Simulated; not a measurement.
**Single-point calculation of C6H15BO**

- system: C6H15BO
- method: RKS PBE0-D4/def2-TZVPP

The geometry is the reactant side of a reaction. The reaction was set up to form B1–O5 and C2–C6 and to break B1–C2 (atoms counted from 1 in the order of the input); sticks are drawn by distance alone. The geometry comes from this level: PBE0-D4/def2-TZVP.

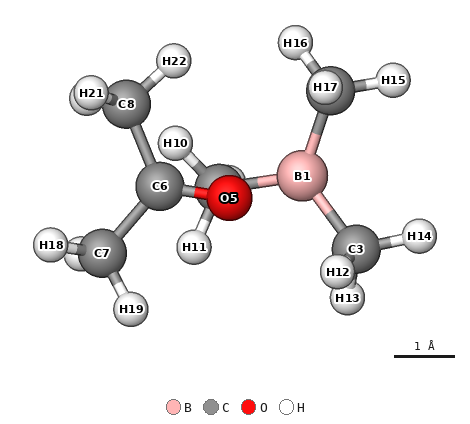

Fig. 1: The structure as given in the input (ball-and-stick view, seen at a tilt; atoms are numbered from 1 in the order of the input). Bond lengths as drawn: B–C 1.57 Å, C–C 1.50 Å, C–H 1.09 to 1.10 Å and C–O 1.21 Å.

**Input**
```yaml
crystal:
  periodic: [false, false, false]
  atoms:
    - {symbol: B, position_ang: [-1.473031, -0.861990, 0.328133]}
    - {symbol: C, position_ang: [-0.288436, -1.767401, -0.168402]}
    - {symbol: C, position_ang: [-2.557480, -0.386361, -0.697114]}
    - {symbol: C, position_ang: [-1.558508, -0.426037, 1.831818]}
    - {symbol: O, position_ang: [0.169260, 1.726791, -0.331313]}
    - {symbol: C, position_ang: [1.304761, 1.319996, -0.384638]}
    - {symbol: C, position_ang: [1.972927, 1.006898, -1.694850]}
    - {symbol: C, position_ang: [2.125234, 1.097890, 0.856681]}
    - {symbol: H, position_ang: [-0.623900, -2.806050, -0.025772]}
    - {symbol: H, position_ang: [0.629033, -1.670003, 0.418780]}
    - {symbol: H, position_ang: [-0.060517, -1.666787, -1.232903]}
    - {symbol: H, position_ang: [-2.147607, 0.529789, -1.147167]}
    - {symbol: H, position_ang: [-2.717285, -1.084365, -1.523922]}
    - {symbol: H, position_ang: [-3.520697, -0.118237, -0.257419]}
    - {symbol: H, position_ang: [-2.576720, -0.449427, 2.230319]}
    - {symbol: H, position_ang: [-0.894532, -0.969798, 2.508428]}
    - {symbol: H, position_ang: [-1.254919, 0.630430, 1.854585]}
    - {symbol: H, position_ang: [2.962321, 1.468423, -1.748900]}
    - {symbol: H, position_ang: [1.353228, 1.343123, -2.523939]}
    - {symbol: H, position_ang: [2.122268, -0.074726, -1.769072]}
    - {symbol: H, position_ang: [2.907621, 1.861665, 0.909730]}
    - {symbol: H, position_ang: [1.497144, 1.166837, 1.742816]}
    - {symbol: H, position_ang: [2.629736, 0.129139, 0.824022]}
basis:
  gaussian: {orbitals: def2-TZVPP}
hamiltonian: {xc: pbe0, dispersion: d4}
output: {orbitals: {seedname: orbitals}}
```

Hardware: 4 CPU threads and a GPU, shared host.

Run as:
```bash
dft run in.yaml --threads 4 --pin off --events-out ev --progress --plain --max-ram 66560MiB --backend cuda --devices 0, --max-vram 37GiB
```

**Output**
```
Functional definition: PBE0
  name "PBE0"
  cite "Adamo & Barone, J. Chem. Phys. 110, 6158 (1999) doi:10.1063/1.478522"
  cite "Perdew, Burke & Ernzerhof, Phys. Rev. Lett. 77, 3865 (1996) doi:10.1103/PhysRevLett.77.3865"
  parent pbe
  parameter a = 0.25
  parameter kappa = 0.804
  parameter beta = 0.06672455060314922
  exchange = (1 - a)*pbe_x(kappa = kappa, mu = beta*pi^2/3) + a*exact_x
  correlation = pbe_c(beta = beta)
2285 factors; their error is unknown
mean field evaluation 1: about -9162.6587 eV, gradient 9.7e1 eV
mean field evaluation 2: about -9156.4024 eV, gradient 1.1e2 eV
mean field evaluation 4: about -9183.0362 eV, gradient 7.7e0 eV
mean field evaluation 8: about -9183.1375 eV, gradient 2.7e-1 eV
mean field evaluation 16: about -9183.1173 eV, gradient 3.5e-4 eV
mean field -9183.11730095 eV, -337.4733362693 hartree, gradient 6.2e-5 eV, S^2 0.000000; 0 other end points of the search recorded, 0 dependent functions left out
reference -9183.11734480 eV, -337.4733378811 hartree; 32, 32 occupied and 426, 426 virtual orbitals, 2285 factors
Total energy: -9183.52247655 eV, -337.4882261982 hartree
```

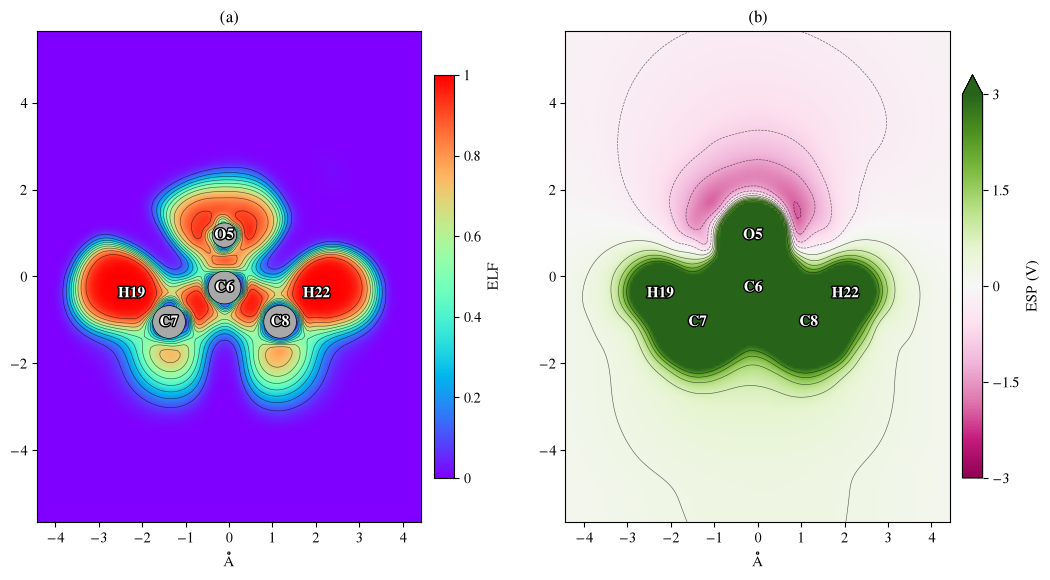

Fig. 2: (a) electron localisation function; (b) molecular electrostatic potential on the plane of atoms C7, C6 and C8. Grey discs, where drawn, cover atomic cores. C–O (1.21 Å): the ELF peaks at about 0.90 between the atoms (a double or triple bond). C–H (1.09 Å): the ELF climbs to about 1 towards the hydrogen, as it does in any bond to H (a covalent bond by its length).

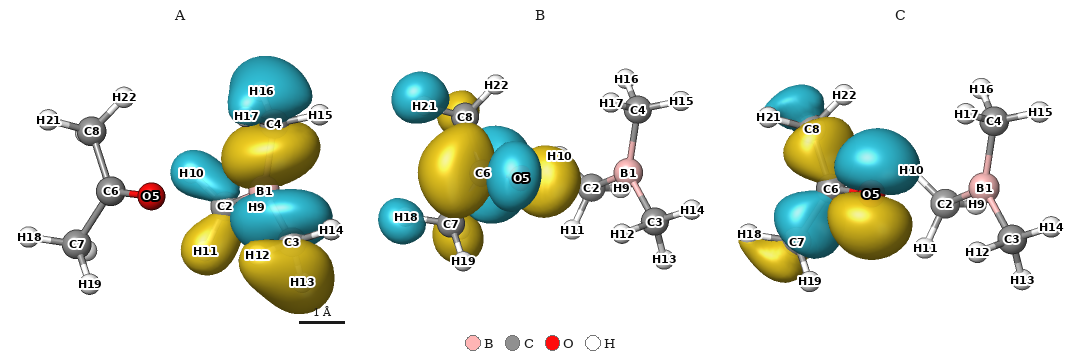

Fig. 3: Three frontier orbitals at ±0.1 Å⁻³ᐟ² (yellow and cyan are the two phases). A is the HOMO−1 (−8.24 eV). It lies mainly on C4 (25 %), C3 (25 %) and B1 (20 %). C is the HOMO (−7.36 eV). B is the LUMO (−0.50 eV). It lies mainly on C6 (40 %) and O5 (30 %); π-antibonding (π*) across C6–O5. The HOMO–LUMO gap is 6.86 eV between the orbital energies.

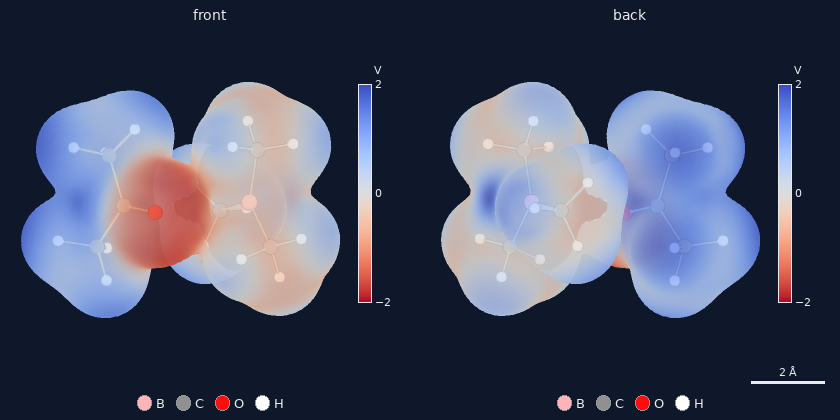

Fig. 4: The molecular electrostatic potential painted on the density surface at 0.004 e/bohr³, seen face on and from behind; red is negative and blue positive.

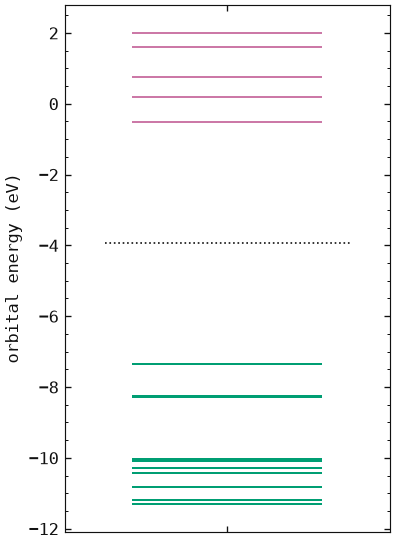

Fig. 5: Orbital energies near the frontier; the dotted line parts filled from empty levels, and levels within 0.02 eV of each other stand side by side. Highest filled −7.36 eV, lowest empty −0.50 eV, 6.86 eV apart.

**Key numbers**

| quantity | value |
| --- | --- |
| outcome | converged |
| total energy | −9183.5225 eV |
| mean-field energy | −9183.1173 eV |
| dispersion energy | −0.4051 eV |
| SCF solution under orbital rotations | stable |
| HOMO | −7.36 eV |
| LUMO | −0.50 eV |
| wall time | 6.5 s (CPU time 7.8 s) |
| peak memory | 0.93 GiB |

Hardware used: one NVIDIA H100 GPU, with 4 threads of AMD EPYC 7R13. The machine and GPU were shared with other jobs. The program was a development build.
